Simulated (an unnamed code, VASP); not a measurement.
# CaS (Oldhamite): VASP beside the unnamed code

Wanted: the spread between two codes on one cell, functional and k mesh. The cell comes out of the VASP series on this material, whose earlier steps may have relaxed, scaled or displaced it; both programs get it as it stands.

Calculated with the unnamed code; plane waves, with VASP 6.6.1 beside it; relaxation of cell and atoms at LDA.

## (1) The starting structure

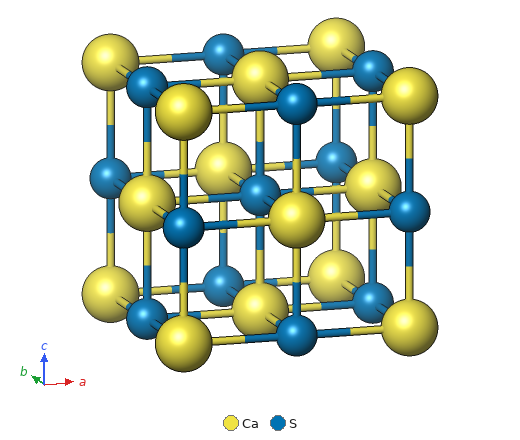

The starting structure, seen slightly off an axis (calcium yellow, sulfur blue). This picture shows the conventional cell, with its axes. Some periodic images of atoms are drawn too.

As a file:

```xyz
2
Lattice="0.0000 2.7855 2.7855 2.7855 0.0000 2.7855 2.7855 2.7855 0.0000" Properties=species:S:1:pos:R:3 pbc="T T T"
Ca    0.0000    0.0000    0.0000
S     2.7855    2.7855    2.7855
```

## (2) VASP: relaxation of cell and atoms, LDA

The relaxed volume is the usual yardstick between codes: its relative difference is about their pressure difference at one cell divided by the bulk modulus.

Lines of VASP's logs that name or quote its potential files are left out.

The input, INCAR:

```
SYSTEM = CaS
PREC = Accurate
ENCUT = 450
EDIFF = 1E-06
NELM = 100
ISMEAR = 0
SIGMA = 0.03
LREAL = .FALSE.
ALGO = Normal
GGA = CA
NBANDS = 14
LORBIT = 11
LWAVE = .FALSE.
LCHARG = .FALSE.
KPAR = 4
IBRION = 2
NSW = 50
ISIF = 3
EDIFFG = -0.006
```

The input, POSCAR:

```
CaS
1.0
    0.0000000000      2.7854957420      2.7854957420
    2.7854957420      0.0000000000      2.7854957420
    2.7854957420      2.7854957420      0.0000000000
Ca S
1 1
Direct
    0.0000000000      0.0000000000      0.0000000000
    0.5000000000      0.5000000000      0.5000000000
```

The input, KPOINTS:

```
Automatic mesh
0
Gamma
6 6 6
0 0 0
```

The projector-augmented-wave data sets are Ca_sv and S (LDA family, release 64).

Run with:

```bash
> mpirun -np 4 vasp_std
```

Numbers of over 12 decimals in the logs are rounded to 6 here.

What it wrote:

```text
[banner, memory and clock lines left out]
running    4 mpi-ranks, on    1 nodes
 distrk:  each k-point on    1 cores,    4 groups
 distr:  one band on    1 cores,    1 groups

 POSCAR found type information on POSCAR CaS
 POSCAR found :  2 types and       2 ions
 LDA part: xc-table for (Slater(with rela. corr.)+CA(PZ))
 , standard interpolation
 POSCAR, INCAR and KPOINTS ok, starting setup
 FFT: planning ... GRIDC
 FFT: planning ... GRID_SOFT
 FFT: planning ... GRID
 WAVECAR not read
 entering main loop
       N       E                     dE             d eps       ncg     rms          rms(c)
DAV:   1     0.988807462285E+02    0.98881E+02   -0.70707E+03   448   0.961E+02
DAV:   2    -0.749985165761E+01   -0.10638E+03   -0.10019E+03   544   0.250E+02
DAV:   3    -0.115292079010E+02   -0.40294E+01   -0.39894E+01   618   0.472E+01
DAV:   4    -0.117250704411E+02   -0.19586E+00   -0.19576E+00   642   0.906E+00
DAV:   5    -0.117267070520E+02   -0.16366E-02   -0.16365E-02   600   0.928E-01    0.526E+00
DAV:   6    -0.114674676008E+02    0.25924E+00   -0.43253E-01   514   0.337E+00    0.348E+00
DAV:   7    -0.114356568874E+02    0.31811E-01   -0.90093E-02   614   0.199E+00    0.165E+00
DAV:   8    -0.114323864541E+02    0.32704E-02   -0.11490E-02   556   0.103E+00    0.195E-01
DAV:   9    -0.114321640517E+02    0.22240E-03   -0.83212E-04   558   0.291E-01    0.711E-02
DAV:  10    -0.114321927175E+02   -0.28666E-04   -0.16367E-04   674   0.987E-02    0.181E-02
DAV:  11    -0.114321960207E+02   -0.33032E-05   -0.13323E-05   520   0.389E-02    0.418E-03
DAV:  12    -0.114321961301E+02   -0.10941E-06   -0.29523E-07   296   0.478E-03
   1 F= -.11432196E+02 E0= -.11432196E+02  d E =-.114322E+02
 curvature:   0.00 expect dE= 0.000E+00 dE for cont linesearch  0.000E+00
 trial: gam= 0.00000 g(F)=  0.570E-60 g(S)=  0.475E-06 ort = 0.000E+00 (trialstep = 0.100E+01)
 search vector abs. value=  0.475E-06
 reached required accuracy - stopping structural energy minimisation
```

Hardware: 4 MPI ranks of AMD EPYC 7R43 (Zen 3), shared host.

OUTCAR, selected parts (step 2):

```text
ion  position               nearest neighbor table
   1  0.000  0.000  0.000-   2 2.79   2 2.79   2 2.79   2 2.79   2 2.79   2 2.79
   2  0.500  0.500  0.500-   1 2.79   1 2.79   1 2.79   1 2.79   1 2.79   1 2.79

  LATTYP: Found a face centered cubic cell.
 ALAT       =     5.5709914840

 Subroutine GETGRP returns: Found 48 space group operations
 (whereof 48 operations were pure point group operations)

The static configuration has the point symmetry O_h .

 Found     16 irreducible k-points:

   k-points           NKPTS =     16   k-points in BZ     NKDIM =     16   number of bands    NBANDS=     14

   dimension x,y,z NGX =    28 NGY =   28 NGZ =   28
   dimension x,y,z NGXF=    56 NGYF=   56 NGZF=   56

   ENCUT  =  450.0 eV  33.07 Ry    5.75 a.u.   6.81  6.81  6.81*2*pi/ulx,y,z

   NELECT =      16.0000    total number of electrons

 k-points in reciprocal lattice and weights: Automatic mesh
   0.00000000  0.00000000  0.00000000       0.005
   0.16666667  0.00000000  0.00000000       0.037
   0.33333333  0.00000000  0.00000000       0.037
   0.50000000  0.00000000  0.00000000       0.019
   0.16666667  0.16666667  0.00000000       0.028
   0.33333333  0.16666667  0.00000000       0.111
   0.50000000  0.16666667  0.00000000       0.111
  -0.33333333  0.16666667  0.00000000       0.111
  -0.16666667  0.16666667  0.00000000       0.056
[...]
-0.33333333  0.33333333  0.16666667       0.111
  -0.33333333  0.50000000  0.16666667       0.056

 average (electrostatic) potential at core
       1 -44.4030       2 -87.0034

 E-fermi :   3.1948

 k-point     1 :       0.0000    0.0000    0.0000
  band No.  band energies     occupation
    ...
      4     -16.7585      2.00000
      5      -8.4662      2.00000
      6       3.0548      2.00000
      7       3.0548      2.00000
      8       3.0548      2.00000
      9       6.9889      0.00000
     10       6.9889      0.00000
     11       6.9889      0.00000
     12       7.3637      0.00000
     13       7.6912      0.00000
    ...

 k-point     2 :       0.1667    0.0000    0.0000
  band No.  band energies     occupation
    ...
      4     -16.7630      2.00000
      5      -8.2396      2.00000
      6       1.8990      2.00000
      7       2.6163      2.00000
      8       2.6163      2.00000
      9       7.0542      0.00000
     10       7.4195      0.00000
     11       7.4195      0.00000
     12       8.4915      0.00000
     13       8.4915      0.00000
    ...

 k-point     3 :       0.3333    0.0000    0.0000
  band No.  band energies     occupation
    ...
      4     -16.7720      2.00000
      5      -7.7453      2.00000
      6       0.3066      2.00000
      7       1.9719      2.00000
      8       1.9719      2.00000
      9       7.4600      0.00000
     10       8.4493      0.00000
     11       8.4493      0.00000
     12       9.8996      0.00000
     13      10.1824      0.00000
    ...

  Total        0.0025625      0.0025625      0.0025625      0.0000000      0.0000000      0.0000000
  in kB        0.0949808      0.0949808      0.0949808      0.0000000      0.0000000      0.0000000
  external PRESSURE =       0.0949808 kB  Pullay stress =       0.0000000 kB

  energy-cutoff  :      450.00
  volume of cell :       43.23
      direct lattice vectors                 reciprocal lattice vectors
     0.000000000  2.785495742  2.785495742    -0.179501262  0.179501262  0.179501262
     2.785495742  0.000000000  2.785495742     0.179501262 -0.179501262  0.179501262
     2.785495742  2.785495742  0.000000000     0.179501262  0.179501262 -0.179501262

 POSITION                                       TOTAL-FORCE (eV/Angst)
 -----------------------------------------------------------------------------------
      0.00000      0.00000      0.00000        -0.000000      0.000000     -0.000000
      2.78550      2.78550      2.78550         0.000000     -0.000000      0.000000
 -----------------------------------------------------------------------------------
    total drift:                                0.000000      0.000000      0.000000

  FREE ENERGIE OF THE ION-ELECTRON SYSTEM (eV)
  ---------------------------------------------------
  free  energy   TOTEN  =       -11.4321961301 eV

  energy  without entropy=      -11.4321961301  energy(sigma->0) =      -11.43219613

 reached required accuracy - stopping structural energy minimisation

 total charge
# of ion       s       p       d       tot
------------------------------------------
    1        2.037   5.857   0.283   8.176
    2        1.315   2.477   0.000   3.792
--------------------------------------------------
tot          3.352   8.334   0.283  11.968

[... 3 further parts left out ...]
```

## (3) the unnamed code: relaxation of cell and atoms, LDA

The unnamed code runs on its default PAW (the set named soft_2) files.

The same cell, functional (in two slightly different forms), mesh and smearing now go to the unnamed code, which takes its cutoff from its data sets.

The input, input.yaml:

```yaml
crystal:
  lattice:
    - [0.0, 2.785495742, 2.785495742]
    - [2.785495742, 0.0, 2.785495742]
    - [2.785495742, 2.785495742, 0.0]
  atoms:
    - { symbol: Ca, position: [0.0, 0.0, 0.0] }
    - { symbol: S, position: [0.5, 0.5, 0.5] }
hamiltonian:
  xc: lda
  pseudopotentials: { kind: paw }
kpoints:
  mp_grid: { grid: [6, 6, 6] }
scf:
  occupations: { method: gaussian, width: 0.03 }
relax:
  f_tol: 0.01
  max_steps: 60
  cell: { stress_tol: 0.05 }
output:
  forces: true
  stress: true
```

Run with:

```bash
> dft run input.yaml --threads 4 --pin off --max-ram 9216MiB --backend cpu --events-out ev --progress --plain --runs-dir out
```

What it wrote:

```text
Engine: dft, aarch64-unknown-linux-gnu
Pseudopotentials: kind: paw
Pseudopotential: Ca, paw, valence charge 10, recommended cutoff 420 eV (normal), Ca.paw
Pseudopotential: S, paw, valence charge 6, recommended cutoff 420 eV (normal), S.paw
Functional definition: SPW92
  exchange = slater_x
  correlation = pw_c
Crystal: 2 atoms, lattice volume = 43.225 Å³
Basis set: ecut = 420 eV, 869 PW (Γ)
Bands: 12, of which v1, the nominal top of the filled ones, is band 8 counted from 1 (7 counted from 0)
Symmetry: 48 space group operations
Space group: Fm-3m (ITA 225), of the structure as read, at distance tolerance 3.5e-5 Å
k-points: 16 of 216
Non-local potential: Ca, projectors of the file, l = 0: 3, l = 1: 2, l = 2: 2
Non-local potential: S, projectors of the file, l = 0: 2, l = 1: 2, l = 2: 2
PAW form: soft (Blöchl's): semilocal exchange-correlation on the pseudo side does not see the compensation charge
PAW frozen core: Ca, regenerated for the run's functional, and the local potential with it (the file was generated under x = pbe(κ = 0.804, μ = 0.219515), c = pbe(β = 0.066725))
PAW frozen core: S, regenerated for the run's functional, and the local potential with it (the file was generated under x = pbe(κ = 0.804, μ = 0.219515), c = pbe(β = 0.066725))
PAW one-centre angular grid: Ca, 110 points (default); XC on 64 Gauss nodes
PAW one-centre angular grid: S, 110 points (default); XC on 64 Gauss nodes
Initial density: superposition of atomic densities (neutral atoms: chi_scale 0, normalization atom), corrected by the library's trained network
Initial wavefunctions: pseudopotential atomic-orbital guess
Functional: x = slater, c = lda
SCF iter   1: F=—  HF=-2646.703914 eV  |F-HF|=—  |Δ(HF+E_count)|=         —  Δρ=5.84e-3  dr2=1.39e-2  ethr=1.77e-3  ⟨swp⟩=7.0  Hψ=1355  notcnv=0
preconditioner: auto → none  [insulator: Δε(μ)=1.898 eV  Ē_g=16.206 eV  σ=0.030 eV  W_gap=1.00  n_scr=14 (ndim 8)  ℏωp=21.1 eV  f_vac=0.000  D(μ)=0.00/eV (n_scr^D=0)  ε∞_Penn≈2.7]
SCF iter   2: F=—  HF=-2646.699760 eV  |F-HF|=—  |Δ(HF+E_count)|=   4.15e-3  Δρ=2.64e-3  dr2=1.36e-3  ethr=8.70e-5  ⟨swp⟩=2.4  Hψ=423  notcnv=0
SCF iter   3: F=—  HF=-2646.699471 eV  |F-HF|=—  |Δ(HF+E_count)|=   2.89e-4  Δρ=9.01e-4  dr2=2.45e-4  ethr=8.52e-6  ⟨swp⟩=2.5  Hψ=336  notcnv=0
SCF iter   4: F=—  HF=-2646.699416 eV  |F-HF|=—  |Δ(HF+E_count)|=   5.45e-5  Δρ=1.34e-4  dr2=6.40e-6  ethr=1.53e-6  ⟨swp⟩=2.0  Hψ=239  notcnv=0
SCF iter   5: F=—  HF=-2646.699415 eV  |F-HF|=—  |Δ(HF+E_count)|=   1.54e-6  Δρ=1.83e-5  dr2=4.39e-8  ethr=4.00e-8  ⟨swp⟩=2.0  Hψ=255  notcnv=0
SCF iter   6: F=-2646.699415 eV  HF=-2646.699415 eV  |F-HF|=1.87e-9  |Δ(HF+E_count)|=   1.01e-8  Δρ=2.77e-6  dr2=2.65e-9  ethr=2.75e-10  ⟨swp⟩=2.0  Hψ=662  notcnv=0
SCF 1 converged in 6 iterations: F = -2646.699415 eV  dr2 = 2.65e-9
  greatest PAW one-centre occupation: 0.996 electrons in one spin orbital (limit 2), on the Ca atom at site 0 (counted from 0), in its partial waves of l = 0
relax step   1: F+E_penalty+E_count = -2646.69941453 eV  Δ(F+E_penalty+E_count) = +0.000e0 eV  max|allowed force component| = 1.459e-29 eV/Å  Δτ_max = 0.0000 Å  P = -0.239 GPa  Ω = 43.225 Å³  (6 SCF iters, dr2 threshold 1.00e-7 eV, accepted)
[...]
relax step   2: F+E_penalty+E_count = -2646.69949648 eV  Δ(F+E_penalty+E_count) = -8.195e-5 eV  max|allowed force component| = 1.462e-30 eV/Å  Δτ_max = 0.0000 Å  P = +0.149 GPa  Ω = 42.978 Å³  energy of the carried Pulay correction = +1.120e-5 eV  (4 SCF iters, dr2 threshold 1.42e-7 eV, accepted)
[...]
relax step   3: F+E_penalty+E_count = -2646.69953596 eV  Δ(F+E_penalty+E_count) = -3.948e-5 eV  max|allowed force component| = 8.258e-31 eV/Å  Δτ_max = 0.0000 Å  P = -0.001 GPa  Ω = 43.072 Å³  energy of the carried Pulay correction = +6.904e-6 eV  (4 SCF iters, dr2 threshold 5.55e-8 eV, accepted)
[...]
relax step   4: F+E_penalty+E_count = -2646.69953076 eV  Δ(F+E_penalty+E_count) = +5.199e-6 eV  max|allowed force component| = 9.861e-31 eV/Å  Δτ_max = 0.0000 Å  P = -0.001 GPa  Ω = 43.072 Å³  stress off target by 1.03e-3 GPa  SCF on the basis re-selected at this cell (its energy is not comparable with the rows above)  (7 SCF iters)
basis re-selected at this cell: Δ(F+E_penalty+E_count) = +5.199e-6 eV, ΔP = -0.000 GPa vs the last step (what re-selecting the basis moved, of the pressure what is left beyond the Pulay correction that the steps carried, after the strain that the cell walked since its last selection, with what the two solves' SCF thresholds leave and, on support functions, any second-order correction that the steps lacked; it is no m [...]
SCF converged after 7 iterations
Free energy (F): -2646.699531 eV
Harris-Foulkes:  -2646.699531 eV  (|F-HF|=5.46e-12)
Internal energy: -2646.699531 eV  (E = F + TS)
E sigma→0 (E₀):  -2646.699531 eV
Fermi energy:    7.478022 eV
--- Per-component energies (eV) ---
  E_band       = -124.379935
  E_kinetic    = 387.860796
  E_local      = -796.482902  (includes V_loc(G=0)·N_el)
  E_nonlocal   = 96.258581
  E_hartree    = 260.012041
  E_xc         = -233.624008
  E_vxc        = -260.543733  (∫ρ·V_xc dr)
  E_paw        = -1385.157199  (= ΣΔE_a)
  E_vpaw       = -71.496747  (= ΣTr[D̂ρ^β])
  E_aug_tail   = -0.000003  (compensation charges beyond the density's cutoff)
  E_ewald      = -976.003200
  E_core_change = 0.436363  (= ΣΔE_core)
  E_smearing   = -0.000000  (= −TS)
  E_closure    = -0.000000  (closes the sum)
  Σ components = -2646.699531   (vs F -2646.699531, Δ=0.00e0)
--- Forces (eV/Å), atoms counted from 1 ---
  atom   1  Ca    -0.00000000     0.00000000     0.00000000
  atom   2  S      0.00000000    -0.00000000     0.00000000
  max |Σ_I F_I| component: 1.45e-30 eV/Å
--- Stress (GPa, compression-positive) ---
       -0.001026      -0.000000      -0.000000
       -0.000000      -0.001026      -0.000000
       -0.000000      -0.000000      -0.001026
  P = ⅓ Tr σ = -0.0010 GPa (-0.010 kbar)
--- Relaxed structure (3 steps of the walk, 3 accepted, 1 SCFs on fresh bases) ---
  F+E_penalty+E_count = -2646.69953076 eV   max|allowed force component| = 9.861e-31 eV/Å   (the final SCF, on the basis selected at the relaxed cell)
  cell:  # Å, volume = 43.0725 Å³
    - [0, 2.782210, 2.782210]
    - [2.782210, 0, 2.782210]
    - [2.782210, 2.782210, 0]
  atoms:
    - { symbol: Ca, position: [0, 0, 0] }
    - { symbol: S, position: [0.5, 0.5, 0.5] }
```

Run time: 1.4 s. Hardware: 4 threads of Arm Neoverse V2, shared host; peak memory 0.26 GiB; 2.9 s of CPU time.

## (4) Differences

Known differences besides the PAW data sets themselves: the two LDA forms differ slightly; both relaxations stop at a tolerance, which leaves soft axes loose, and VASP keeps its plane-wave basis; the cutoff is 420 eV in the unnamed code and 450 eV in VASP; the unnamed code makes its cores anew for this functional, VASP keeps those of its LDA data sets; the unnamed code adds a Pulay correction to the stress that steers its cell, VASP none. Total energies have different zeros and are not compared.

Compared:

```csv
quantity,unnamed code,VASP,difference
volume (Å³),43.07,43.23,-0.35 %
"edge a after relaxation, in the typed setting (Å)",3.935,3.939,-0.12 %
```

The walks stopped with 0.00 GPa left in the unnamed code and 0.01 GPa in VASP; each walk ends within a tolerance, so the volume difference is uncertain by about these residues over the bulk modulus, most in soft cells.

## (5) Results

```yaml
difference_in_volume_relaxation_of_cell_and_atoms_lda: -0.35 %
```

What this shows: The difference in volume is -0.35 % (relaxation of cell and atoms, LDA), within the 1.2 % picked in this series as the mark of a large difference, as far as the stopping tolerances let one tell. Differences of this kind measure data sets and numerical settings, not the functional's error against experiment.

[Lines on the potential files, build, host, timing and source positions are cut from VASP's logs without a mark.]

[Logs are printed without paths, hosts, clocks, repeated set-up lines and the standing remarks that a program may print on its own settings, such as how far it seeks lower states.]

[Hosts, paths, dates, database ids (printed as entryN), source tags and the programs' standing remarks are cut or masked in the printed files.]
